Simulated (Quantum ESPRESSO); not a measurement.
**MnCoO3: which magnetic order is lowest**

Does MnCoO3 prefer parallel or opposed moments?

Method: PBEsol with U = 3.5 eV on Co d and U = 4 eV on Mn d (ortho-atomic projectors); plane waves with GBRV 1.5 PBEsol potentials, no spin-orbit coupling, in Quantum ESPRESSO 7.5.

### 1. The structure

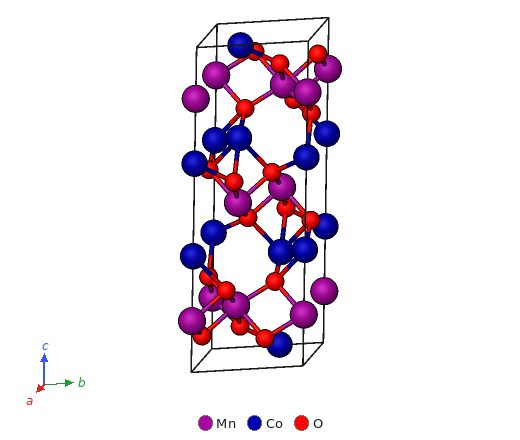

The starting structure, seen slightly off an axis (manganese purple, cobalt blue, oxygen red). This picture shows the conventional cell, with its axes. Bonds to atoms that aren't drawn are left out. Some periodic images of atoms are drawn too.

The cell comes from Materials Project 2023-11-01, a database of computed structures, and need not be the stable phase.

### 2. Start 1: ferro ++++

The signs are those of the starting moments on the seeded atoms, the atoms that are given a moment.

File pw.in:

```
&CONTROL
  calculation = 'scf'
  prefix = 'pwscf'
  outdir = './tmp'
  pseudo_dir = './pseudo'
  disk_io = 'nowf'
/
&SYSTEM
  ibrav = 0
  celldm(1) = 8
  nat = 10
  ntyp = 3
  ecutwfc = 40
  ecutrho = 280
  nbnd = 72
  occupations = 'smearing'
  smearing = 'fd'
  degauss = 0.00367493
  nspin = 2
  starting_magnetization(1) = 0.3
  starting_magnetization(2) = 0.1765
  starting_magnetization(3) = 0
/
&ELECTRONS
  conv_thr = 2d-08
  electron_maxstep = 150
  mixing_beta = 0.3
/
ATOMIC_SPECIES
Mn     54.9380 mn_pbesol_v1.5.uspp.F.UPF
Co     58.9332 co_pbesol_v1.2.uspp.F.UPF
O      15.9990 o_pbesol_v1.2.uspp.F.UPF
CELL_PARAMETERS alat
   0.5817905606227    0.3358969367921    1.0813843777135
  -0.5817905606227    0.3358969367921    1.0813843777135
   0.0000000000000   -0.6717938735842    1.0813843777135
ATOMIC_POSITIONS crystal
Mn      0.1579004700    0.1579004700    0.1579004700
Mn      0.8420995300    0.8420995300    0.8420995300
Co      0.3575765300    0.3575765300    0.3575765300
Co      0.6424234700    0.6424234700    0.6424234700
O       0.9468011200    0.5611167400    0.2256569800
O       0.2256569800    0.9468011200    0.5611167400
O       0.5611167400    0.2256569800    0.9468011200
O       0.0531988800    0.4388832600    0.7743430200
O       0.4388832600    0.7743430200    0.0531988800
O       0.7743430200    0.0531988800    0.4388832600
K_POINTS automatic
6 6 6 0 0 0
HUBBARD {ortho-atomic}
U Mn-3d 4.0000
U Co-3d 3.5000
```

Command:

```
> OMP_NUM_THREADS=1 mpirun -n 4 pw.x -nk 4 -in pw.in > pw.out
```

The log of the run:

```text
Program PWSCF v.7.5 starts

     Message from routine setup:
     using ibrav=0 with symmetry is DISCOURAGED, use correct ibrav instead

     K-points division:     npool     =       4
     Subspace diagonalization in iterative solution of the eigenvalue problem:

     G-vector sticks info
     --------------------
     sticks:   dense  smooth     PW     G-vecs:    dense   smooth      PW
     Sum        1885    1083    331                51401    22277    3769

     Using Slab Decomposition

     bravais-lattice index     =            0
     lattice parameter (alat)  =       8.0000  a.u.
     unit-cell volume          =     649.1933 (a.u.)^3
     number of atoms/cell      =           10
     number of atomic types    =            3
     number of electrons       =       100.00
     number of Kohn-Sham states=           72
     kinetic-energy cutoff     =      40.0000  Ry
     charge density cutoff     =     280.0000  Ry
     scf convergence threshold =      2.0E-08
     mixing beta               =       0.3000
     number of iterations used =            8  plain     mixing
     Exchange-correlation= SLA  PW   PSX  PSC
                           (   1   4  10   8   0   0   0)
     Hubbard projectors: ortho-atomic
     Hubbard parameters of DFT+U (Dudarev formulation) in eV:
     U(Mn-3d) =  4.0000
     U(Co-3d) =  3.5000

     Internal variables: lda_plus_u =T, lda_plus_u_kind = 0

     Internal variables: orbital_resolved =F, hub_pot_fix =F, apply_U = F

     celldm(1)=   8.000000  celldm(2)=   0.000000  celldm(3)=   0.000000
     celldm(4)=   0.000000  celldm(5)=   0.000000  celldm(6)=   0.000000

     crystal axes: (cart. coord. in units of alat)
               a(1) = (   0.581791   0.335897   1.081384 )
               a(2) = (  -0.581791   0.335897   1.081384 )
               a(3) = (   0.000000  -0.671794   1.081384 )

     reciprocal axes: (cart. coord. in units 2 pi/alat)
               b(1) = (  0.859416  0.496184  0.308247 )
               b(2) = ( -0.859416  0.496184  0.308247 )
               b(3) = (  0.000000 -0.992368  0.308247 )

     PseudoPot. # 1 for Mn read from file:
     mn_pbesol_v1.5.uspp.F.UPF
     Pseudo is Ultrasoft + core correction, Zval = 15.0
     Generated by new atomic code, or converted to UPF format
     Using radial grid of  859 points,  6 beta functions with:
                l(1) =   0
                l(2) =   0
                l(3) =   1
                l(4) =   1
                l(5) =   2
                l(6) =   2
     Q(r) pseudized with  8 coefficients,  rinner =    0.950   0.950   0.950
                                                       0.950   0.950

     PseudoPot. # 2 for Co read from file:
     co_pbesol_v1.2.uspp.F.UPF
     Pseudo is Ultrasoft + core correction, Zval = 17.0
     Generated by new atomic code, or converted to UPF format
     Using radial grid of  863 points,  6 beta functions with:
                l(1) =   0
                l(2) =   0
                l(3) =   1
                l(4) =   1
                l(5) =   2
                l(6) =   2
     Q(r) pseudized with  8 coefficients,  rinner =    1.200   1.200   1.200
                                                       1.200   1.200

     PseudoPot. # 3 for O  read from file:
     o_pbesol_v1.2.uspp.F.UPF
     Pseudo is Ultrasoft + core correction, Zval =  6.0
     Generated by new atomic code, or converted to UPF format
     Using radial grid of  737 points,  5 beta functions with:
                l(1) =   0
                l(2) =   0
                l(3) =   1
                l(4) =   1
                l(5) =   2
     Q(r) pseudized with  8 coefficients,  rinner =    0.900   0.900   0.900
                                                       0.900   0.900

     atomic species   valence    mass     pseudopotential
     Mn               15.00    54.93800     Mn( 1.00)
     Co               17.00    58.93320     Co( 1.00)
     O                 6.00    15.99900     O ( 1.00)

     Starting magnetic structure
     atomic species   magnetization
     Mn              0.300
     Co              0.176
     O               0.000

      6 Sym. Ops., with inversion, found

   Cartesian axes

     site n.     atom                  positions (alat units)
         1        Mn     tau(   1) = (   0.0000000   0.0000000   0.5122533  )
         2        Mn     tau(   2) = (  -0.0000000   0.0000000   2.7318998  )
         3        Co     tau(   3) = (   0.0000000   0.0000000   1.1600330  )
         4        Co     tau(   4) = (   0.0000000  -0.0000000   2.0841201  )
         5        O      tau(   5) = (   0.2243875   0.3549100   1.8746607  )
         6        O      tau(   6) = (  -0.4195549   0.0168703   1.8746607  )
         7        O      tau(   7) = (   0.1951673  -0.3717803   1.8746607  )
         8        O      tau(   8) = (  -0.2243875  -0.3549100   1.3694924  )
         9        O      tau(   9) = (  -0.1951673   0.3717803   1.3694924  )
        10        O      tau(  10) = (   0.4195549  -0.0168703   1.3694924  )

     number of k points=    40  Fermi-Dirac smearing, width (Ry)=  0.0037
                       cart. coord. in units 2pi/alat
        k(    1) = (   0.0000000   0.0000000   0.0000000), wk =   0.0046296
        k(    2) = (   0.0000000  -0.1653946   0.0513745), wk =   0.0277778
        k(    3) = (   0.0000000  -0.3307893   0.1027490), wk =   0.0277778
        k(    4) = (   0.0000000   0.4961839  -0.1541234), wk =   0.0138889
        k(    5) = (  -0.1432360  -0.0826973   0.1027490), wk =   0.0277778
        [... 35 further k-points ...]

     Dense  grid:    51401 G-vectors     FFT dimensions: (  60,  60,  60)

     Smooth grid:    22277 G-vectors     FFT dimensions: (  45,  45,  45)

     Check: negative core charge=   -0.000042
     Generating pointlists ...
     new r_m :   0.1849 (alat units)  1.4795 (a.u.) for type    1
     new r_m :   0.1936 (alat units)  1.5485 (a.u.) for type    2
     new r_m :   0.1849 (alat units)  1.4795 (a.u.) for type    3

     Initial potential from superposition of free atoms

     starting charge      96.9998, renormalised to     100.0000

     STARTING HUBBARD OCCUPATIONS:

     =================== HUBBARD OCCUPATIONS ===================
     ------------------------ ATOM    1 ------------------------
     Tr[ns(  1)] (up, down, total) =   5.00000  0.00000  5.00000
     Atomic magnetic moment for atom   1 =   5.00000
     [... lines left out ...]
     ------------------------ ATOM    2 ------------------------
     Tr[ns(  2)] (up, down, total) =   5.00000  0.00000  5.00000
     Atomic magnetic moment for atom   2 =   5.00000
     [... lines left out ...]
     ------------------------ ATOM    3 ------------------------
     Tr[ns(  3)] (up, down, total) =   5.00000  2.00000  7.00000
     Atomic magnetic moment for atom   3 =   3.00000
     [... lines left out ...]
     ------------------------ ATOM    4 ------------------------
     Tr[ns(  4)] (up, down, total) =   5.00000  2.00000  7.00000
     Atomic magnetic moment for atom   4 =   3.00000
     [... lines left out ...]
     Number of occupied Hubbard levels =   24.0000

     Atomic wfc used for Hubbard projectors are orthogonalized

     Starting wfcs are   76 randomized atomic wfcs

     Self-consistent Calculation

     iteration #  1     ecut=    40.00 Ry     beta= 0.30
     Davidson diagonalization with overlap
     ethr =  1.00E-02,  avg # of iterations =  4.3

     =================== HUBBARD OCCUPATIONS ===================
     ------------------------ ATOM    1 ------------------------
     Tr[ns(  1)] (up, down, total) =   4.76464  0.29670  5.06134
     Atomic magnetic moment for atom   1 =   4.46795
     [... lines left out ...]
     ------------------------ ATOM    2 ------------------------
     Tr[ns(  2)] (up, down, total) =   4.76464  0.29670  5.06134
     Atomic magnetic moment for atom   2 =   4.46795
     [... lines left out ...]
     ------------------------ ATOM    3 ------------------------
     Tr[ns(  3)] (up, down, total) =   4.85550  0.31975  5.17525
     Atomic magnetic moment for atom   3 =   4.53576
     [... lines left out ...]
     ------------------------ ATOM    4 ------------------------
     Tr[ns(  4)] (up, down, total) =   4.85550  0.31975  5.17525
     Atomic magnetic moment for atom   4 =   4.53576
     [... lines left out ...]
     Number of occupied Hubbard levels =   20.4732

     total energy              =   -1207.90766331 Ry
     estimated scf accuracy    <      12.62546494 Ry

     total magnetization       =    19.39 Bohr mag/cell
     absolute magnetization    =    19.39 Bohr mag/cell

     iteration #  2     ecut=    40.00 Ry     beta= 0.30
     Davidson diagonalization with overlap
     ethr =  1.00E-02,  avg # of iterations =  2.0

     total energy              =   -1208.10673649 Ry
     estimated scf accuracy    <      42.58836413 Ry

     total magnetization       =     0.02 Bohr mag/cell
     absolute magnetization    =     4.45 Bohr mag/cell

     iteration #  3     ecut=    40.00 Ry     beta= 0.30
     Davidson diagonalization with overlap
     ethr =  1.00E-02,  avg # of iterations =  1.6

     total energy              =   -1211.12956956 Ry
     estimated scf accuracy    <       1.57012151 Ry

     total magnetization       =    16.09 Bohr mag/cell
     absolute magnetization    =    16.11 Bohr mag/cell

     [... further iterations left out ...]

     iteration # 23     ecut=    40.00 Ry     beta= 0.30
     Davidson diagonalization with overlap
     ethr =  7.24E-10,  avg # of iterations =  2.0

     total energy              =   -1211.51892067 Ry
     estimated scf accuracy    <       0.00000159 Ry

     total magnetization       =    12.00 Bohr mag/cell
     absolute magnetization    =    12.58 Bohr mag/cell

     iteration # 24     ecut=    40.00 Ry     beta= 0.30
     Davidson diagonalization with overlap
     ethr =  7.24E-10,  avg # of iterations =  2.0

     total energy              =   -1211.51892158 Ry
     estimated scf accuracy    <       0.00000011 Ry

     total magnetization       =    12.00 Bohr mag/cell
     absolute magnetization    =    12.58 Bohr mag/cell

     iteration # 25     ecut=    40.00 Ry     beta= 0.30
     Davidson diagonalization with overlap
     ethr =  1.06E-10,  avg # of iterations =  1.5

     total energy              =   -1211.51892174 Ry
     estimated scf accuracy    <       0.00000003 Ry

     total magnetization       =    12.00 Bohr mag/cell
     absolute magnetization    =    12.58 Bohr mag/cell

     iteration # 26     ecut=    40.00 Ry     beta= 0.30
     Davidson diagonalization with overlap
     ethr =  2.92E-11,  avg # of iterations =  1.0

     Magnetic moment per site  (integrated on atomic sphere of radius R)
     atom   1 (R=0.185)  charge= 11.7005  magn=  2.8319
     atom   2 (R=0.185)  charge= 11.7005  magn=  2.8319
     atom   3 (R=0.194)  charge= 14.2544  magn=  2.4997
     atom   4 (R=0.194)  charge= 14.2544  magn=  2.4997
     atom   5 (R=0.185)  charge=  5.2475  magn=  0.0076
     atom   6 (R=0.185)  charge=  5.2475  magn=  0.0076
     atom   7 (R=0.185)  charge=  5.2475  magn=  0.0076
     atom   8 (R=0.185)  charge=  5.2475  magn=  0.0076
     atom   9 (R=0.185)  charge=  5.2475  magn=  0.0076
     atom  10 (R=0.185)  charge=  5.2475  magn=  0.0076

     End of self-consistent calculation

     =================== HUBBARD OCCUPATIONS ===================
     ------------------------ ATOM    1 ------------------------
     Tr[ns(  1)] (up, down, total) =   4.15041  0.89059  5.04100
     Atomic magnetic moment for atom   1 =   3.25982
     [... lines left out ...]
     ------------------------ ATOM    2 ------------------------
     Tr[ns(  2)] (up, down, total) =   4.15041  0.89059  5.04100
     Atomic magnetic moment for atom   2 =   3.25982
     [... lines left out ...]
     ------------------------ ATOM    3 ------------------------
     Tr[ns(  3)] (up, down, total) =   4.92407  2.30482  7.22889
     Atomic magnetic moment for atom   3 =   2.61925
     [... lines left out ...]
     ------------------------ ATOM    4 ------------------------
     Tr[ns(  4)] (up, down, total) =   4.92407  2.30482  7.22889
     Atomic magnetic moment for atom   4 =   2.61925
     [... lines left out ...]
     Number of occupied Hubbard levels =   24.5398

     [... lines left out ...]
     the Fermi energy is    11.7928 ev

!    total energy              =   -1211.51892176 Ry
     estimated scf accuracy    <       0.00000001 Ry
     smearing contrib. (-TS)   =      -0.00345516 Ry
     internal energy E=F+TS    =   -1211.51546660 Ry

     The total energy is F=E-TS. E is the sum of the following terms:
     one-electron contribution =    -666.01807668 Ry
     hartree contribution      =     384.89702120 Ry
     xc contribution           =    -160.51439185 Ry
     ewald contribution        =    -770.45047673 Ry
     Hubbard energy            =       0.57045746 Ry

     total magnetization       =    12.00 Bohr mag/cell
     absolute magnetization    =    12.58 Bohr mag/cell

     convergence has been achieved in  26 iterations

=------------------------------------------------------------------------------=
   JOB DONE.
=------------------------------------------------------------------------------=
```

It took 4.8 min on 4 MPI ranks of Arm Neoverse V1, shared host; peak memory 0.91 GiB.

Spin moment in the atom's sphere by atom:

| atom | spin moment in the atom's sphere (μB) |
| --- | --- |
| Mn1 | 2.83 |
| Mn2 | 2.83 |
| Co3 | 2.50 |
| Co4 | 2.50 |
| O5 | 0.01 |
| O6 | 0.01 |
| O7 | 0.01 |
| O8 | 0.01 |
| O9 | 0.01 |
| O10 | 0.01 |

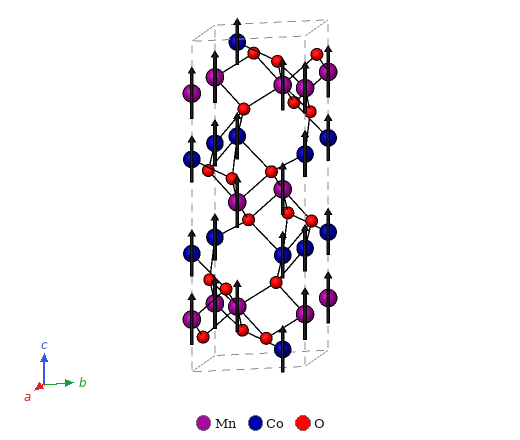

Spin moment in the atom's sphere as arrows, the longest 2.83 μB. Up and down stand for the sign. Arrows give size and sign along the axis of quantisation, drawn up and down the page. Bonds to atoms that aren't drawn are left out. Some periodic images of atoms are drawn too.

This step gave:

```yaml
smearing_term_ts: 0.04701 eV
magnetization: 12 μB
absolute_magnetization: 12.58 μB
final_state: ferromagnetic
```

(Continued in part 2 of 2.)

[Logs and program files are shortened in this print: banners, set-up blocks, solver, clock and traceback lines can be left out without a mark of their own.]

[Logs are printed without paths, hosts, clocks, repeated set-up lines and the standing remarks that a program may print on its own settings, such as how far it seeks lower states.]

[Hosts, paths, dates, database ids (printed as entryN), source tags and the programs' standing remarks are cut or masked in the printed files.]

[Where a cell is said to come from a database of computed structures, the database is the Materials Project.]
